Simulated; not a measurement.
# Single-point calculation, with input and output: CuPd

The run: single-point calculation of CuPd (Pm-3m, 2 atoms in the cell). Method and program: DFT, LDA, all-electron LAPW, scalar-relativistic, no spin polarisation.

The structure derives from an entry of the Crystallography Open Database. Its volume is 1.04 times that of the source entry. It belongs to a series of runs on one base structure; here: functional lda, volume scaled by 1.04. Figures and captions count atoms from 1; the log counts them from 0 in places.

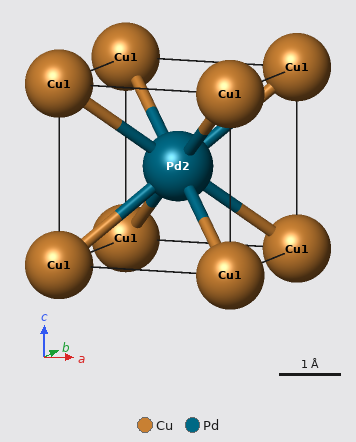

*The structure (ball-and-stick view of the cell of the calculation, seen slightly off an axis; atoms are numbered from 1 in the order of the input). An atom can appear more than once, as a periodic image.*

Near neighbours in the periodic cell (some may lie outside the picture): Cu has 8 Pd at 2.62 Å; Pd has 8 Cu at 2.62 Å.

Input:
```yaml
crystal:
  lattice:
    - [3.0273202986, 0.0, 0.0]
    - [0.0, 3.0273202986, 0.0]
    - [0.0, 0.0, 3.0273202986]
  atoms:
    - { symbol: Cu, position: [0.0, 0.0, 0.0] }
    - { symbol: Pd, position: [0.5, 0.5, 0.5] }
kpoints:
  mp_grid: { grid: [14, 14, 14] }
scf:
  occupations: { method: fermi_dirac, width: 0.05 }
hamiltonian:
  xc: lda
  pseudopotentials: { kind: all_electron, lapw: { basis_error: 0.00025 } }
output:
  forces: true
  stress: true
  eigenvalues: true
```

Run as:
```bash
dft run input.yaml --threads 1 --pin off --max-ram 2048MiB --backend cpu --events-out ev --progress --plain --runs-dir out
```

The program's output:
```
LAPW: plane waves up to 9.319 Å⁻¹, error target 2.5e-4 eV per atom; small_component_spin mean_spin; Cu in spheres of 1.294 Å, 19 of its electrons in bands, Dirac shells []; Pd in spheres of 1.327 Å, 28 of its electrons in bands, Dirac shells [] (how accurate: hamiltonian.pseudopotentials.lapw.basis_error, Limitations)
Engine: dft, aarch64-unknown-linux-gnu
Pseudopotentials: kind: all_electron
Pseudopotential: Cu, LAPW, valence charge 19, lapw/all_electron/scalar/gaussian/Cu, Koelling and Harmon's equation, gaussian nucleus
Pseudopotential: Pd, LAPW, valence charge 28, lapw/all_electron/scalar/gaussian/Pd, Koelling and Harmon's equation, gaussian nucleus
Functional definition: SPW92
  exchange = slater_x
  correlation = pw_c
Crystal: 2 atoms, lattice volume = 27.744 Å³
Basis set: ecut = 330.87745329916186 eV, 389 PW (Γ), exchange–correlation at level 2
Bands: 29, of which v1, the nominal top of the filled ones, is band 24 counted from 1 (23 counted from 0)
Symmetry: 48 space group operations
Space group: Pm-3m (ITA 221), of the structure as read, at distance tolerance 3.0e-5 Å
k-points: 120 of 2744
Non-local potential: Cu, projectors of the file, none
Non-local potential: Pd, projectors of the file, none
Initial density: superposition of atomic densities (chi_scale 0.1, normalization cell, long waves kept (reshape's long-wave potential 0.00 eV rms))
Initial wavefunctions: plane waves of lowest kinetic energy (no species holds an atomic orbital)
Functional: x = slater, c = lda
iter 1 solved again at ethr=3.15e-3 eV; its pass at ethr=1.00e-1 eV (dr2=1.48e0 eV) is discarded
SCF iter   1: F=—  HF=-182145.717398 eV  |F-HF|=—  |Δ(HF+E_count)|=         —  Δρ=7.15e-2  dr2=1.48e0  ethr=3.15e-3  ⟨swp⟩=2.0  Hψ=22830  notcnv=0
preconditioner: auto → Kerker (q_TF=auto, 2.979 Å⁻¹)  [metal: Δε(μ)=0.012 eV  Ē_g=10.864 eV  σ=0.050 eV  W_gap=0.06  n_scr=18 (ndim 8)  ℏωp=32.3 eV  f_vac=0.000  D(μ)=2.97/eV (n_scr^D=32)]
iter 2 solved again at ethr=1.60e-4 eV; its pass at ethr=3.15e-3 eV (dr2=7.51e-2 eV) is discarded
SCF iter   2: F=—  HF=-182144.730143 eV  |F-HF|=—  |Δ(HF+E_count)|=   9.87e-1  Δρ=1.85e-2  dr2=7.52e-2  ethr=1.60e-4  ⟨swp⟩=2.0  Hψ=17453  notcnv=0
SCF iter   3: F=—  HF=-182143.608403 eV  |F-HF|=—  |Δ(HF+E_count)|=    1.12e0  Δρ=1.35e-2  dr2=3.93e-2  ethr=1.60e-4  ⟨swp⟩=3.0  Hψ=11186  notcnv=0
SCF iter   4: F=—  HF=-182143.632967 eV  |F-HF|=—  |Δ(HF+E_count)|=         —  Δρ=1.79e-2  dr2=1.50e-1  ethr=8.35e-5  ⟨swp⟩=2.0  Hψ=9986  notcnv=0
the basis was enlarged: its passes take 205.4 KiB over the memory plan, 1 of 1 planned eigensolver slots
SCF iter   5: F=—  HF=-182143.568368 eV  |F-HF|=—  |Δ(HF+E_count)|=   6.46e-2  Δρ=5.93e-3  dr2=1.48e-2  ethr=8.35e-5  ⟨swp⟩=2.0  Hψ=9463  notcnv=0
SCF iter   6: F=—  HF=-182143.568377 eV  |F-HF|=—  |Δ(HF+E_count)|=   9.81e-6  Δρ=1.69e-3  dr2=1.27e-3  ethr=3.15e-5  ⟨swp⟩=2.0  Hψ=9793  notcnv=0
SCF iter   7: F=—  HF=-182143.568217 eV  |F-HF|=—  |Δ(HF+E_count)|=   1.61e-4  Δρ=9.83e-4  dr2=2.38e-4  ethr=2.70e-6  ⟨swp⟩=2.0  Hψ=9893  notcnv=0
SCF iter   8: F=—  HF=-182143.568019 eV  |F-HF|=—  |Δ(HF+E_count)|=   1.98e-4  Δρ=2.16e-4  dr2=5.88e-6  ethr=5.07e-7  ⟨swp⟩=2.0  Hψ=9894  notcnv=0
SCF iter   9: F=—  HF=-182143.568013 eV  |F-HF|=—  |Δ(HF+E_count)|=   5.87e-6  Δρ=7.07e-5  dr2=2.21e-6  ethr=1.25e-8  ⟨swp⟩=2.0  Hψ=9894  notcnv=0
SCF iter  10: F=—  HF=-182143.568013 eV  |F-HF|=—  |Δ(HF+E_count)|=   2.91e-7  Δρ=2.44e-5  dr2=2.98e-7  ethr=4.71e-9  ⟨swp⟩=2.0  Hψ=9894  notcnv=0
SCF iter  11: F=-182143.568013 eV  HF=-182143.568013 eV  |F-HF|=5.87e-8  |Δ(HF+E_count)|=   5.56e-8  Δρ=7.69e-6  dr2=2.89e-8  ethr=6.34e-10  ⟨swp⟩=2.0  Hψ=9894  notcnv=0
SCF 1 converged in 11 iterations: F = -182143.568013 eV  dr2 = 2.89e-8
```

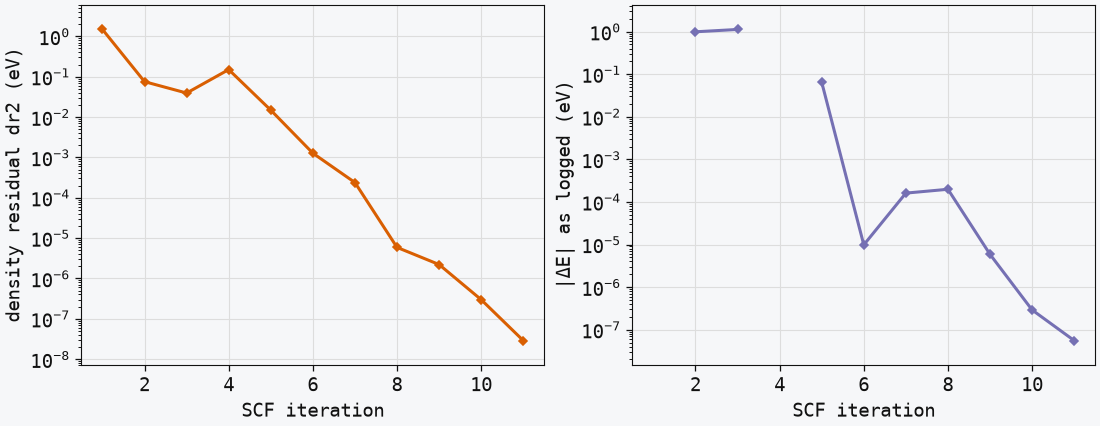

*Convergence of the self-consistent field: density residual dr2 and size of the energy change against the SCF iteration.*

The residual comes down, with one marked jump up, by a factor of about 4, at step 4.

```
SCF converged after 11 iterations
Free energy (F): -182143.568013 eV
Harris-Foulkes:  -182143.568013 eV  (|F-HF|=5.87e-8)
Internal energy: -182143.555048 eV  (E = F + TS)
E sigma→0 (E₀):  -182143.561530 eV
Entropy (-TS):   -0.012965 eV (-6.482 meV/atom)
Fermi energy:    17.470670 eV
--- Per-component energies (eV) ---
  E_band       = -3561.923438
  E_kinetic    = 188834.087435
  E_xc         = -5561.946883
  E_electrostatic = -365415.695600  (all electrons and nuclei)
  E_smearing   = -0.012965  (= −TS)
  E_closure    = 0.000000  (closes the sum)
  E_atoms      = -182133.661849  (free atoms, spherical and without spin; not in F)
  Σ components = -182143.568013   (vs F -182143.568013, Δ=0.00e0)
  Basis errors (estimates in eV, not in F): energy 5.8e-5 per atom: plane waves 5.3e-5 (2.8e-5 summed), levels above the bands 5.4e-82, relativity 2.5e-9, radial functions 5.5e-6, core shells 1.7e-7; eigenvalues (radial functions only) 2.9e-7; not estimated: angular momenta, meshes, grids; target (lapw.basis_error) 2.5e-4; muffin-tin radii Cu 1.294 Å, Pd 1.327 Å
--- Forces (eV/Å), atoms counted from 1 ---
  atom   1  Cu    -0.00000000     0.00000000    -0.00000000
  atom   2  Pd    -0.00000000     0.00000000    -0.00000000
  max |Σ_I F_I| component: 9.53e-30 eV/Å
--- Stress (GPa, compression-positive) ---
      -15.730566      -0.000000       0.000000
       -0.000000     -15.730566       0.000000
        0.000000       0.000000     -15.730566
  P = ⅓ Tr σ = -15.7306 GPa (-157.306 kbar)
--- Band table (eV; the first three rows and the last of 120) ---
  k-point 0: bands = ["-306.6544", "-306.6544", "-306.6544", "-306.6495", "-306.6495", "-93.3116", "-66.0127", "-51.1349", "-51.1349", "-51.1349", "-31.7771", "-31.7771", "-31.7771", "9.9338", "13.2267", "13.2267", "15.1618", "15.1618", "15.1618", "16.4342", "16.4342", "17.3538", "17.3538", "17.3538", "26.1729", "26.1729", "26.1729", "33.1902", "33.1902"]
  k-point 1: bands = ["-306.6544", "-306.6544", "-306.6544", "-306.6495", "-306.6495", "-93.3116", "-66.0125", "-51.1353", "-51.1349", "-51.1349", "-31.7811", "-31.7768", "-31.7768", "10.0292", "13.2639", "13.2737", "15.1613", "15.1613", "15.1861", "16.3965", "16.4493", "17.2671", "17.2671", "17.3272", "25.5591", "26.3664", "26.3664", "33.1307", "33.3213"]
  k-point 2: bands = ["-306.6544", "-306.6544", "-306.6544", "-306.6495", "-306.6495", "-93.3116", "-66.0118", "-51.1362", "-51.1348", "-51.1348", "-31.7922", "-31.7760", "-31.7760", "10.3111", "13.3736", "13.4052", "15.1624", "15.1624", "15.2576", "16.2852", "16.4929", "17.0337", "17.0337", "17.2493", "24.1909", "26.9190", "26.9190", "32.9618", "33.3155"]
  k-point 119: bands = ["-306.6544", "-306.6544", "-306.6544", "-306.6495", "-306.6495", "-93.3106", "-65.9981", "-51.1408", "-51.1408", "-51.1408", "-31.8414", "-31.8414", "-31.8414", "13.8318", "13.8318", "13.8318", "14.9641", "14.9641", "14.9641", "16.2984", "16.2984", "17.3047", "17.3047", "23.4709", "25.2252", "25.2252", "25.2252", "26.5416", "26.5416"]
```

Key numbers:

```csv
quantity,value
outcome,converged
space group (tolerance 0.01 Å),Pm-3m (221)
electrons in bands (core shells apart),47
free energy,−182143.5680 eV
Fermi energy,17.471 eV
pressure,−15.73 GPa
largest force (length of the vector),under 0.001 eV/Å
hardware,"1 thread of Arm Neoverse V2, 112 GiB of memory available, shared host"
wall time,54 s
peak memory,0.65 GiB
```

Notes:

The cell is under a tension of 15.7 GPa at this level, so it is not at its equilibrium volume.
